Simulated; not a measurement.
# Absorption coefficient of AgI

AgI, hexagonal, space group P6₃mc (No. 186), with a = 4.590 Å and c = 7.520 Å. The program computed the response with PBEsol and spin–orbit coupling, from independent transitions between the bands, on a mesh of 9 × 9 × 5 k-points with the bands interpolated in between, with Gaussian lines of 0.17 eV full width. The curve follows from the dielectric function for the field along the optic axis.

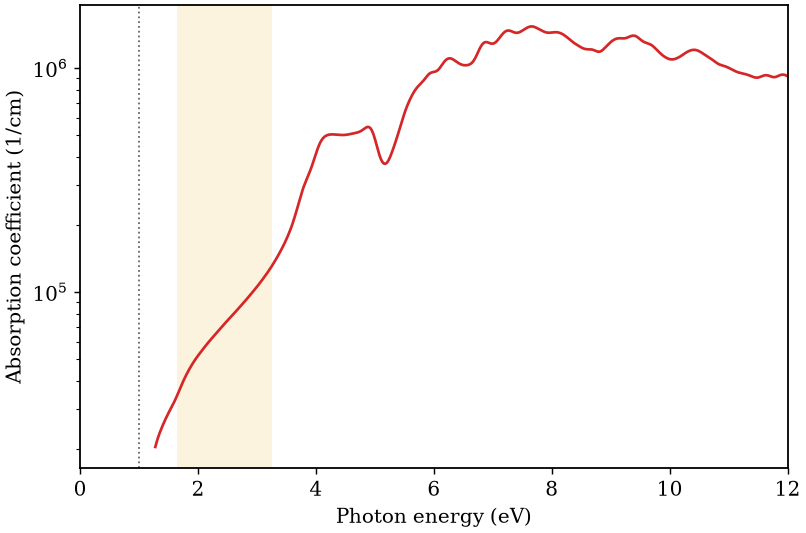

The dotted line marks the smallest vertical gap, 1.00 eV. The absorption curve is drawn from 1.3 eV on, since nearer the gap the width of the lines shapes it. At 2.5 eV the coefficient is 75000 per cm, so the intensity falls to 1/e within 134 nm. Visible light is shaded.

Excitons are missing, so measured absorption is stronger near its onset. Local fields are left out too. PBEsol as a rule gives too small a gap, so direct absorption probably starts at a higher energy in the real crystal.

The run (SCF, optical response and bands, PBEsol, spin-orbit, AgI, 4 atoms, k-mesh 6×6×3, cutoff 420 eV, dense mesh 9×9×5) took 8.6 min on 4 threads of Intel Xeon Platinum 8488C (Sapphire Rapids), shared host.
